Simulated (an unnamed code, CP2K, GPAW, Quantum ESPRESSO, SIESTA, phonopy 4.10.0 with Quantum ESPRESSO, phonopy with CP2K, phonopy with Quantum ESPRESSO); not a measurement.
# YB6 (Pm-3m): frozen phonons in the unit cell

Aim: the zone-centre modes of YB6 (Pm-3m) from the forces on displaced atoms, in more than one program.

Main program and level: Quantum ESPRESSO 7.5; DFT LDA, plane waves, GBRV ultrasoft pseudopotentials (first level).

The database entry behind the starting cell differs from later determinations by our own check (about 0.3 % long, ideal inner coordinate), so it need not match the best structure at ambient conditions.

## Step 1: Starting point

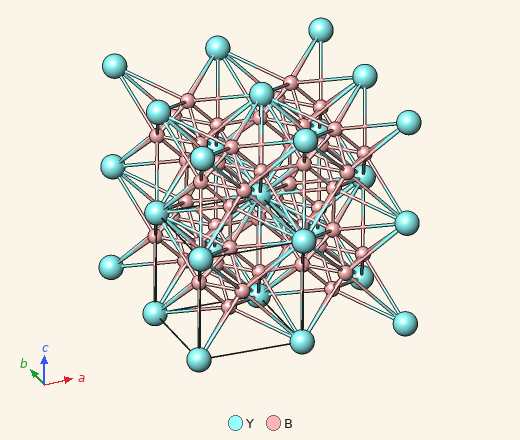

Start, viewed slightly off an axis; yttrium teal, boron pink. 2×2×2 cells are drawn. Some periodic images of atoms are drawn too.

Coordinates:

```
CELL_PARAMETERS angstrom
4.11300 0.00000 0.00000
0.00000 4.11300 0.00000
0.00000 0.00000 4.11300
ATOMIC_POSITIONS crystal
Y 0.00000 0.00000 0.00000
B 0.20700 0.50000 0.50000
B 0.50000 0.20700 0.50000
B 0.79300 0.50000 0.50000
B 0.50000 0.79300 0.50000
B 0.50000 0.50000 0.20700
B 0.50000 0.50000 0.79300
```

## Step 2: A first look

A cheap run with smearing and empty bands tells whether the crystal has a gap, which sets the smearing width and the k meshes later on.

This step: DFT LDA, scalar-relativistic, plane waves, PAW; PAW set soft_1 (unnamed code).

File input.yaml:

```yaml
crystal:
  lattice:
    - [4.113, 0.0, 0.0]
    - [0.0, 4.113, 0.0]
    - [0.0, 0.0, 4.113]
  atoms:
    - { symbol: "Y", position: [0.0, 0.0, 0.0] }
    - { symbol: B, position: [0.207, 0.5, 0.5] }
    - { symbol: B, position: [0.5, 0.207, 0.5] }
    - { symbol: B, position: [0.793, 0.5, 0.5] }
    - { symbol: B, position: [0.5, 0.793, 0.5] }
    - { symbol: B, position: [0.5, 0.5, 0.207] }
    - { symbol: B, position: [0.5, 0.5, 0.793] }
kpoints:
  mp_grid: { grid: [4, 4, 4] }
hamiltonian:
  xc: lda
  pseudopotentials: { kind: paw, paw: { folder: soft_1 }, xc_functional: pbe }
scf:
  occupations: { method: gaussian, width: 0.1 }
output:
  forces: true
  stress: true
  eigenvalues: true
```

Command:

```
$ dft run input.yaml --threads 4 --pin off --max-ram 9216MiB --backend cpu --events-out ev --progress --plain --runs-dir out
```

Numbers of over 12 decimals in the logs are rounded to 6 here.

Log:

```text
Engine: dft, aarch64-unknown-linux-gnu
Pseudopotentials: kind: paw
Pseudopotential: Y, paw, valence charge 11, recommended cutoff 420 eV (normal), soft_1/Y.paw
Pseudopotential: B, paw, valence charge 3, recommended cutoff 420 eV (normal), soft_1/B.paw
Functional definition: SPW92
  exchange = slater_x
  correlation = pw_c
Crystal: 7 atoms, lattice volume = 69.579 Å³
Basis set: ecut = 420 eV, 1357 PW (Γ)
Bands: 22, of which v1, the nominal top of the filled ones, is band 15 counted from 1 (14 counted from 0)
Symmetry: 48 space group operations
Space group: Pm-3m (ITA 221), of the structure as read, at distance tolerance 4.1e-5 Å
k-points: 10 of 64
Non-local potential: Y, projectors of the file, l = 0: 3, l = 1: 2, l = 2: 2, l = 3: 1
Non-local potential: B, projectors of the file, l = 0: 2, l = 1: 2, l = 2: 1
PAW form: soft (Blöchl's): semilocal exchange-correlation on the pseudo side does not see the compensation charge
[...]
atom   2  B     -1.86115588     0.00000000     0.00000000
  atom   3  B     -0.00000000    -1.86115588     0.00000000
  atom   4  B      1.86115588    -0.00000000     0.00000000
  atom   5  B      0.00000000     1.86115588     0.00000000
  atom   6  B      0.00000000     0.00000000    -1.86115588
  atom   7  B      0.00000000     0.00000000     1.86115588
  max |Σ_I F_I| component: 6.64e-16 eV/Å
--- Stress (GPa, compression-positive) ---
       -6.298255       0.000000       0.000000
       -0.000000      -6.298255       0.000000
        0.000000       0.000000      -6.298255
  P = ⅓ Tr σ = -6.2983 GPa (-62.983 kbar)
--- Band table (eV; the first three rows and the last of 10) ---
  k-point 0: bands = [... 11 lower, 8.8422, 8.8422, 8.8422, 12.1456, 12.1456, 12.5466, 12.5466, 12.5466, ... 2 higher]
  k-point 1: bands = [... 11 lower, 7.8511, 7.8511, 9.0898, 9.8226, 12.6493, 12.7960, 12.7960, 13.2242, ... 2 higher]
  k-point 2: bands = [... 11 lower, 7.1571, 7.8957, 8.6838, 9.4086, 12.2562, 12.2562, 12.5351, 13.1088, ... 2 higher]
  k-point 9: bands = [... 11 lower, 8.5361, 8.5361, 8.5361, 13.6030, 13.8083, 13.8083, 14.1170, 14.1170, ... 2 higher]
[key lines of the parts left out:]
SCF converged after 8 iterations
Free energy (F): -4646.806278 eV
Fermi energy:    11.144839 eV
```

Elapsed: 0.48 s, on 4 threads of Arm Neoverse V2, shared host; peak memory 0.29 GiB; 1.3 s of CPU time.

Numbers from this step:

- pressure: -6.298 GPa
- volume per atom: 9.940 Å³
- gap on the k-mesh: 0 eV

No gap opens on this mesh, so smearing is kept; the start stands at -6.3 GPa.

## Step 3: The level's own cell, Quantum ESPRESSO LDA

A level has its own equilibrium cell, which is sought here; levels that aren't relaxed below take the first one's cell. Plane waves with GBRV ultrasoft potentials: the basis doesn't move with the atoms and converges with the cutoff.

This step: DFT LDA, plane waves, GBRV ultrasoft pseudopotentials (Quantum ESPRESSO 7.5).

File relax.py:

```python
import os
import numpy as np
from ase.io import read, write
from ase.calculators.espresso import Espresso, EspressoProfile
from ase.constraints import FixSymmetry
from ase.optimize import BFGS
from ase.filters import FrechetCellFilter

def calculator(label):
    return Espresso(profile=EspressoProfile(command='mpirun -n 4 pw.x -nk 4', pseudo_dir=os.path.abspath('pseudo')), directory=label,
                    pseudopotentials={'Y': 'Y.upf', 'B': 'B.upf'}, kpts=(10, 10, 10),
                    input_data=dict(ecutwfc=54.0, ecutrho=324.0, occupations='smearing', smearing='fd', degauss=0.00735, conv_thr=1e-10,
                                    mixing_beta=0.7, electron_maxstep=200, tprnfor=True, tstress=True))

atoms = read('POSCAR')
atoms.set_constraint(FixSymmetry(atoms, symprec=1e-3))
atoms.calc = calculator('relax')
opt = BFGS(FrechetCellFilter(atoms), trajectory='relax.traj')
if not opt.run(fmax=0.002, steps=80):
    raise RuntimeError('relaxation not converged')
print('cell', atoms.cell.cellpar().round(4), 'volume per atom', round(atoms.get_volume() / len(atoms), 4))
```

File POSCAR:

```
Y  B 
 1.0000000000000000
     4.1130000000000004    0.0000000000000000    0.0000000000000000
     0.0000000000000000    4.1130000000000004    0.0000000000000000
     0.0000000000000000    0.0000000000000000    4.1130000000000004
 Y   B  
   1   6
Direct
  0.0000000000000000  0.0000000000000000  0.0000000000000000
  0.2070000000000000  0.5000000000000000  0.5000000000000000
  0.5000000000000000  0.2070000000000000  0.5000000000000000
  0.7929999999999999  0.5000000000000000  0.5000000000000000
  0.5000000000000000  0.7929999999999999  0.5000000000000000
  0.5000000000000000  0.5000000000000000  0.2070000000000000
  0.5000000000000000  0.5000000000000000  0.7929999999999999
```

Command:

```
$ python relax.py
```

Log:

```text
[clock times left out]
Step          Energy          fmax
BFGS:    0    -1786.559461        2.011599
BFGS:    1    -1786.751196        0.500186
BFGS:    2    -1786.763224        0.474869
BFGS:    3    -1786.803093        0.446776
BFGS:    4    -1786.826432        0.401376
BFGS:    5    -1786.834971        0.102877
BFGS:    6    -1786.835434        0.009508
BFGS:    7    -1786.835454        0.000269
cell [ 4.0442  4.0442  4.0442 90.     90.     90.    ] volume per atom 9.4491
```

The steps of the relaxation:

```csv
step,energy less that of the first step (eV),largest force (eV/Å),volume (Å³)
1,0.0000,2.0116,69.58
2,-0.1917,0.1244,69.42
3,-0.2038,0.0554,69.18
4,-0.2436,0.4504,67.89
5,-0.2670,0.4070,66.74
6,-0.2755,0.1047,66.10
7,-0.2760,0.0097,66.12
8,-0.2760,0.0000,66.14
```

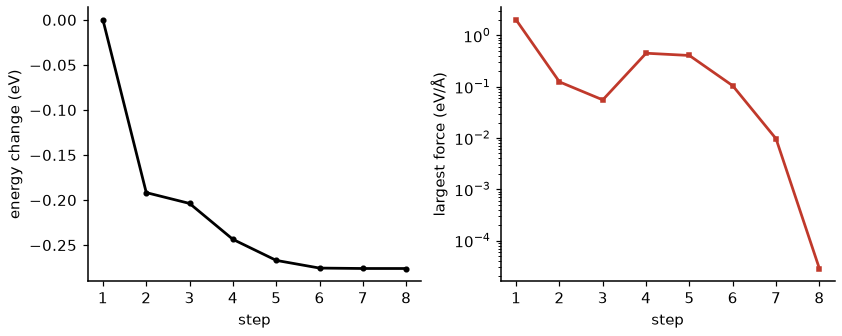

Energy and largest force along the relaxation.

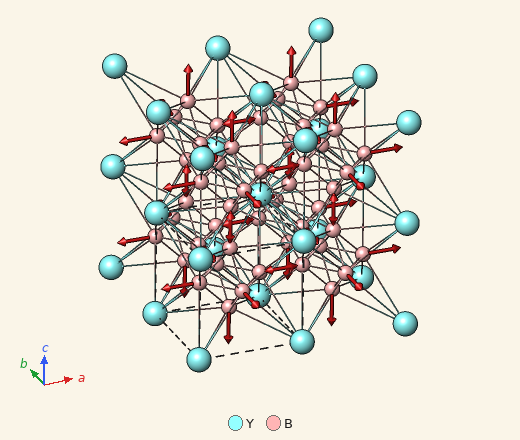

Displacements in the relaxation, exaggerated, measured against the changing cell; the longest in the cell stands for 0.03 Å. 2×2×2 cells are drawn. Some periodic images of atoms are drawn too.

```csv
"conventional cell, symmetrised",before,after,change
a (Å),4.113,4.044,-1.7 %
b (Å),4.113,4.044,-1.7 %
c (Å),4.113,4.044,-1.7 %
volume (Å³/atom),9.94,9.45,-4.9 %
```

The atoms that moved most (Å, as changes of fractional coordinates times the final cell):

```csv
atom,dx,dy,dz,length
B2,-0.033,0.000,0.000,0.033
B3,0.000,-0.033,0.000,0.033
B6,0.000,0.000,-0.033,0.033
B4,0.033,0.000,0.000,0.033
B7,0.000,0.000,0.033,0.033
B5,0.000,0.033,0.000,0.033
```

Final coordinates:

```
CELL_PARAMETERS angstrom
4.04418 0.00000 0.00000
0.00000 4.04418 0.00000
0.00000 0.00000 4.04418
ATOMIC_POSITIONS crystal
Y 0.00000 0.00000 0.00000
B 0.19892 0.50000 0.50000
B 0.50000 0.19892 0.50000
B 0.80108 0.50000 0.50000
B 0.50000 0.80108 0.50000
B 0.50000 0.50000 0.19892
B 0.50000 0.50000 0.80108
```

Worked out from the results:

- volume per atom: 9.449 Å³

The cutoff is raised for this step, since the stress converges more slowly than the forces and a low one would shrink the cell.

## Step 4: Forces on displaced atoms, Quantum ESPRESSO LDA (own cell)

At the zone centre all cells move alike, so single atoms of the unit cell are moved, by 0.01 Å along the few directions that symmetry leaves unlike.

File forces.py:

```python
import os
import numpy as np
from ase.io import read, write
from ase.calculators.espresso import Espresso, EspressoProfile
from glob import glob

def calculator(label):
    return Espresso(profile=EspressoProfile(command='mpirun -n 4 pw.x -nk 4', pseudo_dir=os.path.abspath('pseudo')), directory=label,
                    pseudopotentials={'Y': 'Y.upf', 'B': 'B.upf'}, kpts=(10, 10, 10),
                    input_data=dict(ecutwfc=40.0, ecutrho=240.0, occupations='smearing', smearing='fd', degauss=0.00735, conv_thr=1e-10,
                                    mixing_beta=0.7, electron_maxstep=200, tprnfor=True, tstress=False))

forces = []
for name in sorted(glob('POSCAR-*')):
    atoms = read(name, format='vasp')
    atoms.calc = calculator(name.replace('POSCAR', 'disp'))
    forces.append(atoms.get_forces())
    print(name, 'energy', round(atoms.get_potential_energy(), 6), 'eV  largest force', round(float(abs(forces[-1]).max()), 5), 'eV/A', flush=True)
np.save('forces.npy', np.array(forces))
```

File POSCAR:

```
Y  B 
 1.0000000000000000
     4.0441768000000007    0.0000000000000000    0.0000000000000000
     0.0000000000000000    4.0441768000000007    0.0000000000000000
     0.0000000000000000    0.0000000000000000    4.0441768000000007
 Y   B  
   1   6
Direct
  0.0000000000000000  0.0000000000000000  0.0000000000000000
  0.1989178000000000  0.5000000000000000  0.5000000000000000
  0.5000000000000000  0.1989178000000000  0.5000000000000000
  0.8010822000000001  0.5000000000000000  0.5000000000000000
  0.5000000000000000  0.8010822000000001  0.5000000000000000
  0.5000000000000000  0.5000000000000000  0.1989178000000000
  0.5000000000000000  0.5000000000000000  0.8010822000000001
```

File displace.py:

```python
import phonopy
from phonopy.interface.calculator import read_crystal_structure, write_supercells_with_displacements

cell, info = read_crystal_structure('POSCAR', interface_mode='vasp')
ph = phonopy.Phonopy(cell, supercell_matrix=[1, 1, 1], primitive_matrix='P')
ph.generate_displacements(distance=0.01)
write_supercells_with_displacements('vasp', ph.supercell, ph.supercells_with_displacements)
ph.save('phonopy_disp.yaml')
print(len(ph.supercells_with_displacements), 'displaced supercells of', len(ph.supercell), 'atoms')
```

Command:

```
$ python displace.py
$ python forces.py
```

Log:

```text
POSCAR-001 energy -1786.820294 eV  largest force 0.01712 eV/A
POSCAR-002 energy -1786.81891 eV  largest force 0.30717 eV/A
POSCAR-003 energy -1786.818908 eV  largest force 0.30803 eV/A
```

The largest force components lie between 0.017 and 0.31 eV/Å. The forces are taken at 40 Ry, well under the cutoff of the relaxation, so they carry a larger basis error.

## Step 5: From forces to phonons, Quantum ESPRESSO LDA (own cell)

Forces over shifts give the constants, symmetry fills in the rest, and the drift of the forces is removed so that the acoustic modes vanish at Γ.

File phonons.py:

```python
import numpy as np
import phonopy

ph = phonopy.load('phonopy_disp.yaml', produce_fc=False, is_nac=False)
f = np.load('forces.npy')
ph.forces = f - f.mean(axis=1, keepdims=True)
ph.produce_force_constants()
ph.symmetrize_force_constants()
ph.run_qpoints([[0, 0, 0]])
print('THz', np.round(ph.qpoints.frequencies[0], 3))
ph.set_irreps([0, 0, 0], degeneracy_tolerance=0.05)
ph.show_irreps()
```

Command:

```
$ python phonons.py
```

Log:

```text
THz [-0.    -0.     0.     3.317  3.317  3.317 15.922 15.922 15.922 16.617
 16.617 16.617 22.107 22.107 22.107 26.92  26.92  26.92  36.927 36.927
 41.717]

-------------------------------
  Irreducible representations
-------------------------------
q-point: [0. 0. 0.]
Point group: m-3m
Point group at q-point: m-3m

Original rotation matrices:

     1         2         3         4         5         6
 --------  --------  --------  --------  --------  --------
  1  0  0  -1  0  0   0 -1  0   0  1  0  -1  0  0   1  0  0
  0  1  0   0 -1  0   1  0  0  -1  0  0   0 -1  0   0  1  0
  0  0  1   0  0 -1   0  0  1   0  0 -1   0  0  1   0  0 -1

     7         8         9        10        11        12
 --------  --------  --------  --------  --------  --------
  0  1  0   0 -1  0   1  0  0  -1  0  0   0 -1  0   0  1  0
 -1  0  0   1  0  0   0 -1  0   0  1  0  -1  0  0   1  0  0
  0  0  1   0  0 -1   0  0 -1   0  0  1   0  0 -1   0  0  1

    13        14        15        16        17        18
 --------  --------  --------  --------  --------  --------
 -1  0  0   1  0  0   0  1  0   0 -1  0   0  0  1   0  0 -1
  0  1  0   0 -1  0   1  0  0  -1  0  0   1  0  0  -1  0  0
  0  0 -1   0  0  1   0  0 -1   0  0  1   0  1  0   0 -1  0

    19        20        21        22        23        24
 --------  --------  --------  --------  --------  --------
  0  0  1   0  0 -1   0  0  1   0  0 -1   0  0  1   0  0 -1
  0 -1  0   0  1  0  -1  0  0   1  0  0   0  1  0   0 -1  0
  1  0  0  -1  0  0   0 -1  0   0  1  0  -1  0  0   1  0  0

    25        26        27        28        29        30
 --------  --------  --------  --------  --------  --------
  0  0 -1   0  0  1   0  0 -1   0  0  1   0  0 -1   0  0  1
  1  0  0  -1  0  0   0 -1  0   0  1  0  -1  0  0   1  0  0
  0 -1  0   0  1  0  -1  0  0   1  0  0   0  1  0   0 -1  0

    31        32        33        34        35        36
 --------  --------  --------  --------  --------  --------
  0  0 -1   0  0  1   0  1  0   0 -1  0   1  0  0  -1  0  0
[...]
37        38        39        40        41        42
 --------  --------  --------  --------  --------  --------
[...]
43        44        45        46        47        48
 --------  --------  --------  --------  --------  --------
[...]
Transformation matrix:

 1.000  0.000  0.000
 0.000  1.000  0.000
 0.000  0.000  1.000

Rotation matrices after transformation matrix:

     E         i        C4        S4       C4^2       sgh
 --------  --------  --------  --------  --------  --------
[...]
C4        S4       C4^2       sgh       C2        sgd
 --------  --------  --------  --------  --------  --------
[...]
C4^2       sgh       C2        sgd       C3        S6
 --------  --------  --------  --------  --------  --------
[...]
C2        sgd       C3        S6        C4        S4
 --------  --------  --------  --------  --------  --------
[...]
C3        S6        C2        sgd       C3        S6
 --------  --------  --------  --------  --------  --------
[...]
C4        S4        C3        S6        C4        S4
 --------  --------  --------  --------  --------  --------
[...]
0  1  0   0 -1  0   0  0  1   0  0 -1   0  0  1   0  0 -1
  1  0  0  -1  0  0   1  0  0  -1  0  0   0 -1  0   0  1  0

    C3        S6        C2        sgd       C3        S6
 --------  --------  --------  --------  --------  --------
  0 -1  0   0  1  0  -1  0  0   1  0  0   0 -1  0   0  1  0
  0  0  1   0  0 -1   0  0  1   0  0 -1   0  0 -1   0  0  1
 -1  0  0   1  0  0   0  1  0   0 -1  0   1  0  0  -1  0  0

    C2        sgd       C3        S6        C4        S4
 --------  --------  --------  --------  --------  --------
 -1  0  0   1  0  0   0  1  0   0 -1  0   1  0  0  -1  0  0
  0  0 -1   0  0  1   0  0 -1   0  0  1   0  0 -1   0  0  1
  0 -1  0   0  1  0  -1  0  0   1  0  0   0  1  0   0 -1  0

Character table:

  1 (   0.000): T1u
    ( 3,   0.0) ( 3, 180.0) ( 1,   0.0) ( 1, 180.0) ( 1, 180.0) ( 1,   0.0)
    ( 1,   0.0) ( 1, 180.0) ( 1, 180.0) ( 1,   0.0) ( 1, 180.0) ( 1,   0.0)
    ( 1, 180.0) ( 1,   0.0) ( 1, 180.0) ( 1,   0.0) ( 0,   0.0) ( 0,   0.0)
    ( 1, 180.0) ( 1,   0.0) ( 0,   0.0) ( 0,   0.0) ( 1,   0.0) ( 1, 180.0)
    ( 0,   0.0) ( 0,   0.0) ( 1, 180.0) ( 1,   0.0) ( 0,   0.0) ( 0,   0.0)
    ( 1,   0.0) ( 1, 180.0) ( 0,   0.0) ( 0,   0.0) ( 1,   0.0) ( 1, 180.0)
    ( 0,   0.0) ( 0,   0.0) ( 1, 180.0) ( 1,   0.0) ( 0,   0.0) ( 0,   0.0)
    ( 1, 180.0) ( 1,   0.0) ( 0,   0.0) ( 0,   0.0) ( 1,   0.0) ( 1, 180.0)

  4 (   3.317): T1u
    ( 3,   0.0) ( 3, 180.0) ( 1,   0.0) ( 1, 180.0) ( 1, 180.0) ( 1,   0.0)
    ( 1,   0.0) ( 1, 180.0) ( 1, 180.0) ( 1,   0.0) ( 1, 180.0) ( 1,   0.0)
    ( 1, 180.0) ( 1,   0.0) ( 1, 180.0) ( 1,   0.0) ( 0,   0.0) ( 0,   0.0)
    ( 1, 180.0) ( 1,   0.0) ( 0,   0.0) ( 0,   0.0) ( 1,   0.0) ( 1, 180.0)
    ( 0,   0.0) ( 0,   0.0) ( 1, 180.0) ( 1,   0.0) ( 0,   0.0) ( 0,   0.0)
    ( 1,   0.0) ( 1, 180.0) ( 0,   0.0) ( 0,   0.0) ( 1,   0.0) ( 1, 180.0)
    ( 0,   0.0) ( 0,   0.0) ( 1, 180.0) ( 1,   0.0) ( 0,   0.0) ( 0,   0.0)
    ( 1, 180.0) ( 1,   0.0) ( 0,   0.0) ( 0,   0.0) ( 1,   0.0) ( 1, 180.0)

  7 (  15.922): T2u
[...]
10 (  16.617): T1g
[...]
13 (  22.107): T2g
[...]
16 (  26.920): T1u
[...]
19 (  36.927): Eg
[...]
21 (  41.717): A1g
    ( 1,   0.0) ( 1,   0.0) ( 1,   0.0) ( 1,   0.0) ( 1,   0.0) ( 1,   0.0)
    ( 1,   0.0) ( 1,   0.0) ( 1,   0.0) ( 1,   0.0) ( 1,   0.0) ( 1,   0.0)
    ( 1,   0.0) ( 1,   0.0) ( 1,   0.0) ( 1,   0.0) ( 1,   0.0) ( 1,   0.0)
    ( 1,   0.0) ( 1,   0.0) ( 1,   0.0) ( 1,   0.0) ( 1,   0.0) ( 1,   0.0)
    ( 1,   0.0) ( 1,   0.0) ( 1,   0.0) ( 1,   0.0) ( 1,   0.0) ( 1,   0.0)
    ( 1,   0.0) ( 1,   0.0) ( 1,   0.0) ( 1,   0.0) ( 1,   0.0) ( 1,   0.0)
    ( 1,   0.0) ( 1,   0.0) ( 1,   0.0) ( 1,   0.0) ( 1,   0.0) ( 1,   0.0)
    ( 1,   0.0) ( 1,   0.0) ( 1,   0.0) ( 1,   0.0) ( 1,   0.0) ( 1,   0.0)
```

Worked out from the results:

- highest optical zone-centre mode (no LO-TO term): 1392 cm⁻¹
- lowest optical zone-centre mode: 110.6 cm⁻¹

No LO-TO term; unit eigenvectors of the mass-weighted matrix. The modes at Γ (shares of kinetic energy by element, %):

```csv
mode,frequency (cm⁻¹),symmetry,Y %,B %
1,0.0,T1u,58,42
2,0.0,T1u,58,42
3,0.0,T1u,58,42
4,110.6,T1u,42,58
5,110.6,T1u,42,58
6,110.6,T1u,42,58
7,531.1,T2u,0,100
8,531.1,T2u,0,100
9,531.1,T2u,0,100
10,554.3,T1g,0,100
11,554.3,T1g,0,100
12,554.3,T1g,0,100
13,737.4,T2g,0,100
14,737.4,T2g,0,100
15,737.4,T2g,0,100
16,898.0,T1u,0,100
17,898.0,T1u,0,100
18,898.0,T1u,0,100
19,1231.8,Eg,0,100
20,1231.8,Eg,0,100
21,1391.5,A1g,0,100
```

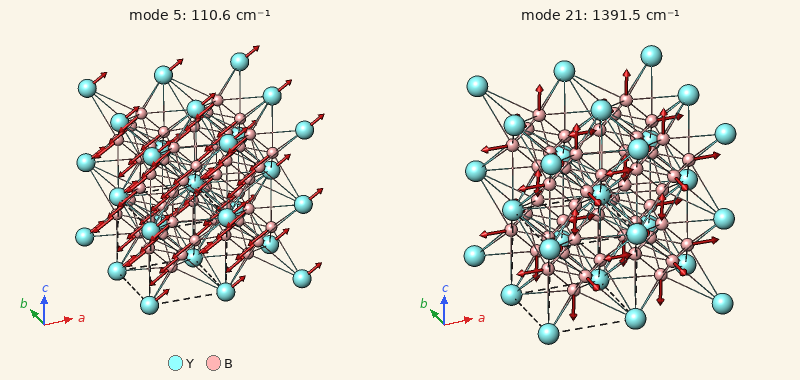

Displacement patterns of modes 5 and 21 at Γ; arrows are exaggerated. 2×2×2 cells are drawn. Some periodic images of atoms are drawn too.

The lowest optical mode at Γ lies at 111 cm⁻¹.

(Part 1 of 2 ends here.)

[Host names and launcher messages were left out of these logs when they were recorded.]

[Logs are printed without paths, hosts, clocks, repeated set-up lines and the standing remarks that a program may print on its own settings, such as how far it seeks lower states.]

[Hosts, paths, dates, database ids (printed as entryN), source tags and the programs' standing remarks are cut or masked in the printed files.]
